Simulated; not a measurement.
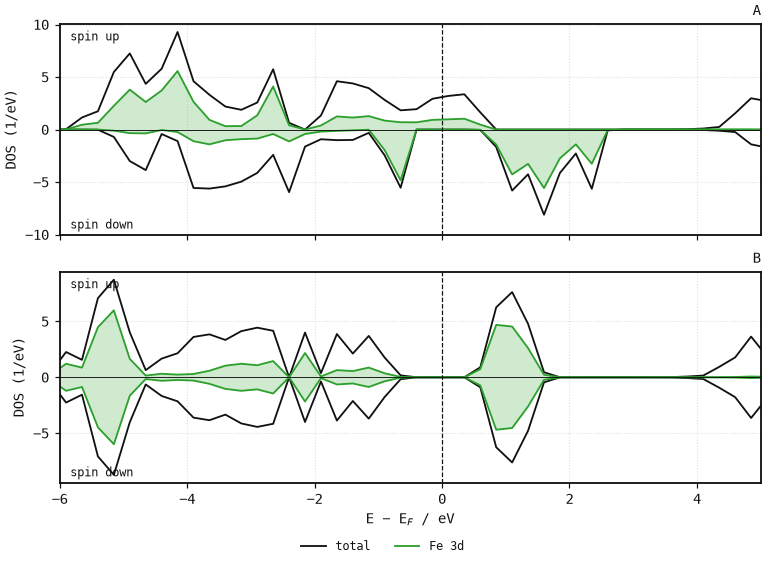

Spin-resolved densities of states of KFeS$_{2}$, space group C2/c, 8 atoms in the cell, a database entry, rescaled, in two magnetic states on the same cell (spin down negative; each from its own Fermi level). Computed with an electronic-structure code: DFT with r2SCAN, PAW plane waves, spin-polarised, 3×3×4 k mesh, Methfessel-Paxton smearing of 0.025 eV.

> Which panel is which state: ferromagnetic and antiferromagnetic?

A is ferromagnetic (net moment 6.0 μB, local moments 6.4 μB in all, half-metal); B is antiferromagnetic (net moment 0.0 μB, local moments 7.3 μB in all, gap 1.20 eV). Unequal spin channels mark a net moment; equal ones mean that moments cancel or are absent.

> Which of these states is lowest in energy?

The antiferromagnetic one; the ferromagnetic state lies 138 meV an atom higher. Other orders weren't compared here.

Of two timed runs behind this (inputs of 8 atoms), the shorter took 2.7 min of wall time and the longer 4.9 min, on one thread (processor not recorded). The program was a development build.
